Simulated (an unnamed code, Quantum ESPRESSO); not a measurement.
# NaH (Fm-3m): third-order response, part 2 of 3

Wanted: vibrational spectra of NaH (Fm-3m) from linear and non-linear response.

Quantum ESPRESSO 8.0 development, patched; DFT LDA, scalar-relativistic, plane waves, PseudoDojo norm-conserving pseudopotentials.

So far. Step 2 (A probe with smearing): A gap of 3.4 eV opens on this mesh, so the crystal is taken as an insulator; the start stands at -2.6 GPa. Step 4 (Ground state): The cell stands at 0.0030 GPa, close enough for phonons. The relaxed cell has a = 4.691 Å (conventional setting).

## Step 5: Linear response at Γ

At q = 0 one unit cell holds all displacements; symmetry groups them into irreducible representations that are solved one by one. The response to a field gives ε∞ and the Born charges, which polar modes need. Third-order response adds the Raman tensors.

ph.in

```
phonons
 &inputph
    prefix='x',
    outdir='./tmp',
    fildyn='g.dyn',
    tr2_ph=1.0d-18,
    epsil=.true.,
    lraman=.true.,
    elop=.true.,
 /
0.000000000000 0.000000000000 0.000000000000
```

On the command line:

```bash
$ OMP_NUM_THREADS=1 mpirun -n 2 ph.x -nk 2 -in ph.in > ph.out
```

Output:

```text
[banners, grids, parts of the stress and lines that vanish by symmetry left out]
[banner, memory and clock lines left out]
Program PHONON v.8.0dev

     Dynamical matrices for q-points given in input
     (   1q-points):
       N         xq(1)         xq(2)         xq(3)
       1   0.000000000   0.000000000   0.000000000

     ./tmp/x.save/

     IMPORTANT: XC functional enforced from input :
     Exchange-correlation= PW
                           (   1   4   0   0   0   0   0)
     Any further DFT definition will be discarded
     Please, verify this is what you really want

     G-vector sticks info

     Reading collected, re-writing distributed wavefunctions in ./tmp/

     Number and degeneracy of irreps per q-point
       N         xq(1)         xq(2)         xq(3)   N irreps
       1   0.000000000   0.000000000   0.000000000       2
        3   3

     Calculation of q =    0.0000000   0.0000000   0.0000000

     phonons

     bravais-lattice index     =            2
     lattice parameter (alat)  =       8.8642  a.u.
     unit-cell volume          =     174.1240 (a.u.)^3
     number of atoms/cell      =            2
     number of atomic types    =            2
     kinetic-energy cut-off    =      88.0000  Ry
     charge density cut-off    =     352.0000  Ry
     convergence threshold     =      1.0E-18
     beta                      =       0.7000
     number of iterations used =            4
     Exchange-correlation= PW
                           (   1   4   0   0   0   0   0)

     celldm(1)=    8.86420  celldm(2)=    0.00000  celldm(3)=    0.00000
     celldm(4)=    0.00000  celldm(5)=    0.00000  celldm(6)=    0.00000

     crystal axes: (cart. coord. in units of alat)
               a(1) = ( -0.5000  0.0000  0.5000 )
               a(2) = (  0.0000  0.5000  0.5000 )
               a(3) = ( -0.5000  0.5000  0.0000 )

     reciprocal axes: (cart. coord. in units 2 pi/alat)
               b(1) = ( -1.0000 -1.0000  1.0000 )
               b(2) = (  1.0000  1.0000  1.0000 )
               b(3) = ( -1.0000  1.0000 -1.0000 )

     Atoms inside the unit cell:

     Cartesian axes

     site n.  atom      mass           positions (alat units)
        1  Na     22.9898   tau(    1) = (    0.00000    0.00000    0.00000  )
        2  H       1.0080   tau(    2) = (   -0.50000    0.50000    0.50000  )

     Computing dynamical matrix for
                    q = (   0.0000000   0.0000000   0.0000000 )

     49 Sym.Ops. (with q -> -q+G )

     G cutoff =  700.5868  (  19579 G-vectors)     FFT grid: ( 40, 40, 40)
     number of k points=    29
                       cart. coord. in units 2pi/alat
        k(    1) = (   0.0000000   0.0000000   0.0000000), wk =   0.0039062
        k(    2) = (  -0.1250000   0.1250000  -0.1250000), wk =   0.0312500
        k(    3) = (  -0.2500000   0.2500000  -0.2500000), wk =   0.0312500
        [... further k-points left out ...]

     PseudoPot. # 1 for Na read from file:
     ./pseudo/Na.upf
     Pseudo is Norm-conserving, Zval =  9.0

     PseudoPot. # 2 for H  read from file:
     ./pseudo/H.upf
     Pseudo is Norm-conserving, Zval =  1.0

     Mode symmetry, O_h (m-3m)  point group:

     Electric field:
     Dielectric constant
     Born effective charges as d Force / d E
     Raman tensor
     Electro-optic tensor

     Atomic displacements:
     There are    2 irreducible representations

     Representation     1      3 modes -  To be done

     Representation     2      3 modes -  To be done

     Alpha used in Ewald sum =   2.8000

     Electric Fields Calculation

     The passes end when |ddv_scf|^2 is under  8.7E-20 (on this mesh; tr2_ph alone asks  1.0E-18)

      iter #   1   av.it.:   5.3
      thresh= 1.000E-02 alpha_mix =  0.700 |ddv_scf|^2 =  7.037E-09

      [... iterations left out ...]
      iter #   7   av.it.:  10.1
      thresh= 4.270E-11 alpha_mix =  0.700 |ddv_scf|^2 =  1.149E-20

     End of electric fields calculation

          Dielectric constant in cartesian axis

          (       3.357139420       0.000000000       0.000000000 )
          (       0.000000000       3.357139420      -0.000000000 )
          (       0.000000000      -0.000000000       3.357139420 )

          Effective charges (d Force / dE) in cartesian axis without acoustic sum rule applied (asr)

           atom    1  Na    Mean Z*:        0.94737
      Ex  (        0.94737       -0.00000       -0.00000 )
      Ey  (        0.00000        0.94737        0.00000 )
      Ez  (       -0.00000       -0.00000        0.94737 )
           atom    2  H     Mean Z*:       -0.94744
      Ex  (       -0.94744       -0.00000        0.00000 )
      Ey  (       -0.00000       -0.94744       -0.00000 )
      Ez  (        0.00000       -0.00000       -0.94744 )

          Effective charges Sum: Mean:       -0.00007
             -0.00007       -0.00000       -0.00000
             -0.00000       -0.00007       -0.00000
             -0.00000       -0.00000       -0.00007

          Effective charges (d Force / dE) in cartesian axis with asr applied:
           atom    1  Na    Mean Z*:        0.94740
      E*x (        0.94740       -0.00000       -0.00000 )
      E*y (        0.00000        0.94740        0.00000 )
      E*z (       -0.00000        0.00000        0.94740 )
           atom    2  H     Mean Z*:       -0.94740
      E*x (       -0.94740        0.00000        0.00000 )
      E*y (       -0.00000       -0.94740       -0.00000 )
      E*z (        0.00000       -0.00000       -0.94740 )

     Calling punch_plot_e
     Writing on file  drho

     Computing Pc [DH,Drho] |psi>

     Derivative coefficient:  0.001000    Threshold: 1.00E-12
     Message from routine dhdrhopsi:
     some bands at k + dk did not converge to eth_ns: the Raman tensors may be inaccurate, compare with a run at another eth_ns or dek
     Non-scf  u_k: avg # of iterations = 11.1
     Non-scf Du_k: avg # of iterations = 22.2

          Dielectric constant from finite-differences

          (       3.356746171       0.000000000       0.000000000 )
          (       0.000000000       3.356746171      -0.000000000 )
          (       0.000000000      -0.000000000       3.356746171 )

              Electro-optic tensor is defined as
            the derivative of the dielectric tensor
              with respect to one electric field
                 units are Rydberg a.u.

            to obtain the static chi^2 multiply by 1/2

            to convert to pm/Volt multiply per 2.7502

          Electro-optic tensor in cartesian axis:

          (      -0.000000000       0.000000000      -0.000000000 )
          (       0.000000000       0.000000000       0.000000000 )
          (      -0.000000000      -0.000000000      -0.000000000 )

          (      -0.000000000      -0.000000000      -0.000000000 )
          (       0.000000000       0.000000000       0.000000000 )
          (      -0.000000000       0.000000000      -0.000000000 )

          (       0.000000000      -0.000000000       0.000000000 )
          (      -0.000000000      -0.000000000      -0.000000000 )
          (       0.000000000      -0.000000000       0.000000000 )

          Electro-optic tensor: contribution #   1

          (       0.000000000       0.000000000      -0.000000000 )
          (       0.000000000       0.000000000       0.000000000 )
          (      -0.000000000       0.000000000      -0.000000000 )

          (       0.000000000       0.000000000       0.000000000 )
          (       0.000000000       0.000000000       0.000000000 )
          (      -0.000000000       0.000000000      -0.000000000 )

          (      -0.000000000       0.000000000      -0.000000000 )
          (       0.000000000       0.000000000      -0.000000000 )
          (      -0.000000000      -0.000000000      -0.000000000 )

          Electro-optic tensor: contribution #   2

          (      -0.000000000      -0.000000000      -0.000000000 )
          (       0.000000000      -0.000000000       0.000000000 )
          (      -0.000000000      -0.000000000      -0.000000000 )

          (       0.000000000       0.000000000       0.000000000 )
          (      -0.000000000       0.000000000      -0.000000000 )
          (       0.000000000       0.000000000       0.000000000 )

          (      -0.000000000      -0.000000000      -0.000000000 )
          (      -0.000000000      -0.000000000       0.000000000 )
          (      -0.000000000      -0.000000000      -0.000000000 )

     Computing Second order response

      iter #   1   av.it.:   5.8
      thresh= 1.000E-02 alpha_mix =  0.700 |ddv_scf|^2 =  2.660E-07

      [... iterations left out ...]
      iter #   8   av.it.:  11.3
      thresh= 1.718E-10 alpha_mix =  0.700 |ddv_scf|^2 =  4.152E-21

          Raman tensor (au^-1) in cartesian axis

           atom      1
          (       0.000000000      -0.000000000      -0.000000000 )
          (      -0.000000000       0.000000000      -0.000000000 )
          (       0.000000000      -0.000000000       0.000000000 )

          (       0.000000000       0.000000000      -0.000000000 )
          (       0.000000000       0.000000000      -0.000000000 )
          (       0.000000000       0.000000000       0.000000000 )

          (       0.000000000      -0.000000000      -0.000000000 )
          (       0.000000000       0.000000000      -0.000000000 )
          (      -0.000000000      -0.000000000      -0.000000000 )

           atom      2
          (       0.000000000       0.000000000       0.000000000 )
          (       0.000000000       0.000000000       0.000000000 )
          (       0.000000000      -0.000000000       0.000000000 )

          (       0.000000000       0.000000000       0.000000000 )
          (       0.000000000       0.000000000       0.000000000 )
          (      -0.000000000      -0.000000000      -0.000000000 )

          (       0.000000000       0.000000000       0.000000000 )
          (      -0.000000000      -0.000000000      -0.000000000 )
          (       0.000000000       0.000000000       0.000000000 )

     Raman tensor (A^2)

     atom #    1    pol.  1
      0.437809926817E-22     -0.182713344792E-22     -0.824633970595E-22
     -0.115345112449E-23      0.309425801657E-22     -0.225825670155E-21
      0.330823155850E-22     -0.931620741562E-22      0.193562472036E-21
     atom #    1    pol.  2
      0.187143265778E-21      0.187143265778E-21     -0.225508053179E-22
      0.170025382423E-21      0.212820090810E-21     -0.112419692930E-21
[...]
atom #    1    pol.  3
[...]
atom #    2    pol.  1
[...]
atom #    2    pol.  2
[...]
atom #    2    pol.  3
[...]
0.246554357030E-21      0.217132995014E-21      0.116565430305E-21

     Representation #   1 modes #   1   2   3

     Self-consistent Calculation

     The passes end when |ddv_scf|^2 is under  8.7E-20 (on this mesh; tr2_ph alone asks  1.0E-18)

      iter #   1   av.it.:   3.1
      thresh= 1.000E-02 alpha_mix =  0.700 |ddv_scf|^2 =  3.680E-09

      [... iterations left out ...]
      iter #   7   av.it.:  11.3
      thresh= 3.824E-11 alpha_mix =  0.700 |ddv_scf|^2 =  4.947E-21

     End of self-consistent calculation

     Convergence has been achieved

     Representation #   2 modes #   4   5   6

     Self-consistent Calculation

     The passes end when |ddv_scf|^2 is under  8.7E-20 (on this mesh; tr2_ph alone asks  1.0E-18)

      iter #   1   av.it.:   7.8
      thresh= 1.000E-02 alpha_mix =  0.700 |ddv_scf|^2 =  1.951E-06

      [... iterations left out ...]
      iter #   7   av.it.:  11.3
      thresh= 4.555E-10 alpha_mix =  0.700 |ddv_scf|^2 =  3.649E-20

     End of self-consistent calculation

     Convergence has been achieved

     Number of q in the star =    1
     List of q in the star:
          1   0.000000000   0.000000000   0.000000000

          Dielectric constant in cartesian axis

          (       3.357139420       0.000000000       0.000000000 )
          (       0.000000000       3.357139420      -0.000000000 )
          (       0.000000000      -0.000000000       3.357139420 )

          Effective charges (d Force / dE) in cartesian axis without acoustic sum rule applied (asr)

           atom    1  Na    Mean Z*:        0.94737
      Ex  (        0.94737       -0.00000       -0.00000 )
      Ey  (        0.00000        0.94737        0.00000 )
      Ez  (       -0.00000       -0.00000        0.94737 )
           atom    2  H     Mean Z*:       -0.94744
      Ex  (       -0.94744       -0.00000        0.00000 )
      Ey  (       -0.00000       -0.94744       -0.00000 )
      Ez  (        0.00000       -0.00000       -0.94744 )

          Effective charges Sum: Mean:       -0.00007
             -0.00007       -0.00000       -0.00000
             -0.00000       -0.00007       -0.00000
             -0.00000       -0.00000       -0.00007

          Effective charges (d Force / dE) in cartesian axis with asr applied:
           atom    1  Na    Mean Z*:        0.94740
      E*x (        0.94740       -0.00000       -0.00000 )
      E*y (        0.00000        0.94740        0.00000 )
      E*z (       -0.00000        0.00000        0.94740 )
           atom    2  H     Mean Z*:       -0.94740
      E*x (       -0.94740        0.00000        0.00000 )
      E*y (       -0.00000       -0.94740       -0.00000 )
      E*z (        0.00000       -0.00000       -0.94740 )

     Diagonalizing the dynamical matrix

     q = (    0.000000000   0.000000000   0.000000000 )

 **************************************************************************
     freq (    1) =       0.169521 [THz] =       5.654604 [cm-1]
     freq (    2) =       0.169521 [THz] =       5.654604 [cm-1]
     freq (    3) =       0.169521 [THz] =       5.654604 [cm-1]
     freq (    4) =      16.811984 [THz] =     560.787407 [cm-1]
     freq (    5) =      16.811984 [THz] =     560.787407 [cm-1]
     freq (    6) =      16.811984 [THz] =     560.787407 [cm-1]
 **************************************************************************

     Mode symmetry, O_h (m-3m)  point group:

     freq (   1-   3) =          5.7  [cm-1]   --> T_1u G_15  G_4- I
     freq (   4-   6) =        560.8  [cm-1]   --> T_1u G_15  G_4- I
```

Read from the output:

| Property | Result |
| --- | --- |
| miss of the charge sum rule | 7.00e-5 e |
| largest acoustic frequency at the zone centre before the sum rule | 5.65 cm⁻¹ |
| highest optical zone-centre mode (no LO-TO term) | 560.8 cm⁻¹ |
| lowest optical zone-centre mode | 560.8 cm⁻¹ |
| mean high-frequency dielectric constant | 3.357 |
| largest Born charge in size (third of the trace) | 0.9474 e |

Born charge (rows field, columns displacement), before the sum rule (e), principal values of the symmetric part by kind of site:

| atom | atoms with these values | low | middle | high | mean |
| --- | --- | --- | --- | --- | --- |
| Na1 | 1 | 0.9474 | 0.9474 | 0.9474 | 0.9474 |
| H2 | 1 | -0.9474 | -0.9474 | -0.9474 | -0.9474 |

In full for H2:

```
-0.9474  0.0000  0.0000
 0.0000 -0.9474  0.0000
 0.0000  0.0000 -0.9474
```

High-frequency dielectric tensor:

```
3.36 0.00 0.00
0.00 3.36 0.00
0.00 0.00 3.36
```

The acoustic modes at Γ come out as far as 5.7 cm⁻¹ from zero, where they should vanish, a small numerical error; the Born charges miss their sum rule by 7.0e-5 e, which is good.

## Step 6: Modes with the sum rule

A rigid shift of the crystal must cost nothing, but grids and finite bases break this; the acoustic sum rule is imposed before the matrix is diagonalised again. With Born charges the intensities follow, and the static dielectric tensor.

dynmat.in

```
 &input
    fildyn='g.dyn',
    asr='simple',
    fileig='dynmat.eig',
    lperm=.true.,
 /
```

On the command line:

```bash
$ dynmat.x -in dynmat.in > dynmat.out
```

Output:

```text
[banner, memory and clock lines left out]
Program DYNMAT v.8.0dev

     Reading Dynamical Matrix from file g.dyn
     ...Force constants read
     ...epsilon and Z* read
     ...Raman cross sections read
     A direction for q was not specified:TO-LO splitting will be absent

     Polarizability (A^3 units)
     multiply by 0.560000 for Clausius-Mossotti correction (not under assume_isolated = 'mt')
         4.839911    0.000000    0.000000
         0.000000    4.839911   -0.000000
         0.000000   -0.000000    4.839911

     IR activities are in (D/A)^2/amu units

# mode   [cm-1]    [THz]      IR
    1     -0.00   -0.0000    0.0000
    2     -0.00   -0.0000    0.0000
    3     -0.00   -0.0000    0.0000
    4    560.79   16.8121   21.4445
    5    560.79   16.8121   21.4445
    6    560.79   16.8121   21.4445

Electronic dielectric permittivity tensor (relative, adimensional)
         3.357139    0.000000    0.000000
         0.000000    3.357139   -0.000000
         0.000000   -0.000000    3.357139

 ... with zone-center polar mode contributions
         8.993595    0.000000    0.000000
         0.000000    8.993595    0.000000
         0.000000    0.000000    8.993595
```

Numbers from this step:

- mean static dielectric constant: 8.994

Unit eigenvectors of the mass-weighted matrix after the sum rule; no LO-TO term. The modes at Γ (shares of kinetic energy by element, %):

| mode | frequency (cm⁻¹) | symmetry | Na % | H % |
| --- | --- | --- | --- | --- |
| 1 | 0.0 | acoustic | 96 | 4 |
| 2 | 0.0 | acoustic | 96 | 4 |
| 3 | 0.0 | acoustic | 96 | 4 |
| 4 | 560.8 | T1u | 4 | 96 |
| 5 | 560.8 | T1u | 4 | 96 |
| 6 | 560.8 | T1u | 4 | 96 |

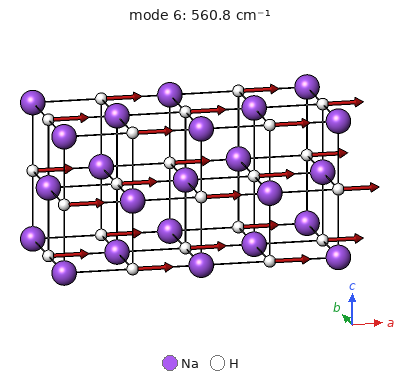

Displacement patterns of mode 6 at Γ; arrows are exaggerated. 2×1×1 conventional cells are drawn. Some periodic images of atoms are drawn too.

Degenerate modes summed, no LO-TO term. Infrared lines, with heights relative to the strongest:

| position (cm⁻¹) | lines merged | label | IR intensity, relative |
| --- | --- | --- | --- |
| 561 | 3 | T1u | 100 |

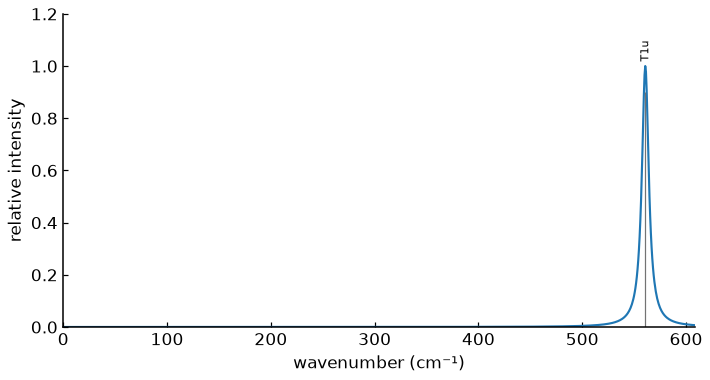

The infrared spectrum, broadened with Lorentzians of width 8 cm⁻¹; bars mark the lines.

Static dielectric tensor (ions relaxed, fixed cell):

```
8.99 0.00 0.00
0.00 8.99 0.00
0.00 0.00 8.99
```

The rule moves no optical mode by more than 0.1 cm⁻¹.

## Step 7: Sum rules set otherwise: a sum rule for molecules or wires on a crystal

This rule also removes rotations, which suits wires and not a crystal; it is tried to see the harm.

dynmat.in

```
 &input
    fildyn='g.dyn',
    asr='one-dim',
    fileig='dynmat.eig',
    lperm=.true.,
 /
```

On the command line:

```bash
$ dynmat.x -in dynmat.in > dynmat.out
```

Output:

```text
[banner, memory and clock lines left out]
Program DYNMAT v.8.0dev

     Reading Dynamical Matrix from file g.dyn
     ...Force constants read
     ...epsilon and Z* read
     ...Raman cross sections read
asr rotation axis in 1D system=    3
     For the rotational sum rules    1 atoms are taken in another cell, next to their neighbours
     Acoustic Sum Rule: || Z*(ASR) - Z*(orig)|| =    8.292287E-05
     Acoustic Sum Rule: ||dyn(ASR) - dyn(orig)||=    8.778632E-05
     Message from routine dynmat:
     WARNING: the charges keep any dipole. Ignore the strengths of the modes set to zero; with q typed a rigid rotation may get a frequency
     A direction for q was not specified:TO-LO splitting will be absent

     Polarizability (A^3 units)
     multiply by 0.560000 for Clausius-Mossotti correction (not under assume_isolated = 'mt')
         4.839911    0.000000    0.000000
         0.000000    4.839911   -0.000000
         0.000000   -0.000000    4.839911

     IR activities are in (D/A)^2/amu units

# mode   [cm-1]    [THz]      IR
    1     -0.00   -0.0000    0.0000
    2     -0.00   -0.0000    0.0000
    3     -0.00   -0.0000    0.0000
    4    560.97   16.8174   21.4445
    5    560.97   16.8174   21.4445
    6    560.97   16.8174   21.4445

Electronic dielectric permittivity tensor (relative, adimensional)
         3.357139    0.000000    0.000000
         0.000000    3.357139   -0.000000
         0.000000   -0.000000    3.357139

 ... with zone-center polar mode contributions
         8.990037    0.000000    0.000000
         0.000000    8.990037    0.000000
         0.000000    0.000000    8.990037
```

The run ended normally, but on settings that are not sound.

The fault: a sum rule for molecules or wires on a crystal; here no optical mode moves by more than 0.2 cm⁻¹.

Zone-centre frequencies as printed; negative means imaginary. Modes:

| mode | frequency (cm⁻¹) |
| --- | --- |
| 1 | 0 |
| 2 | 0 |
| 3 | 0 |
| 4 | 561 |
| 5 | 561 |
| 6 | 561 |

[end of part 2 of 3]

[Host names and launcher messages were left out of these logs when they were recorded.]

[Logs are printed without paths, hosts, clocks, repeated set-up lines and the standing remarks that a program may print on its own settings, such as how far it seeks lower states.]

[Hosts, paths, dates, database ids (printed as entryN), source tags and the programs' standing remarks are cut or masked in the printed files.]
